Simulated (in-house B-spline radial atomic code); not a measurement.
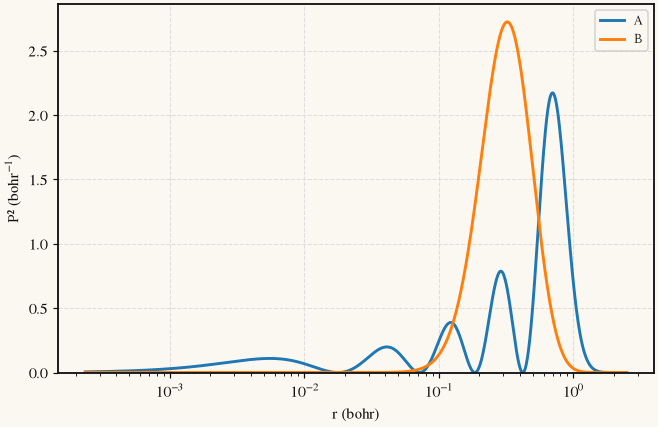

The At²⁴⁺ ion in the configuration [Kr] 4d10 4f14 5s1 (high spin). Method: scalar-relativistic (spin-free one-electron X2C) wB97X, spin-polarised, spherical fractional occupations, Fermi nucleus, basis-set limit; computed with an in-house B-spline radial code. Radial functions and radii carry no picture-change correction.

```
Z = 85
electrons = 61.0
configuration = [Kr] 4d10 4f14 5s1
hamiltonian = x2c
method = wb97x
spin_polarised = True
nucleus = fermi
rms_radius = 5.539118752509976
mass_number = 210
atomic_mass = 209.987147423
speed_of_light = 137.035999084
```

The plot shows the radial probability densities P² of 5s up and 4f up.

Which curve belongs to which orbital?

A is 5s up; B is 4f up. 4f up: outer maximum at 0.322 bohr, ⟨r⟩ = 0.399 bohr, 0 nodes, eigenvalue −788.6 eV; 5s up: outer maximum at 0.699 bohr, ⟨r⟩ = 0.712 bohr, 4 nodes, eigenvalue −725.2 eV.

The calculation behind this needed 1.2 s of wall time on one thread (processor not recorded).
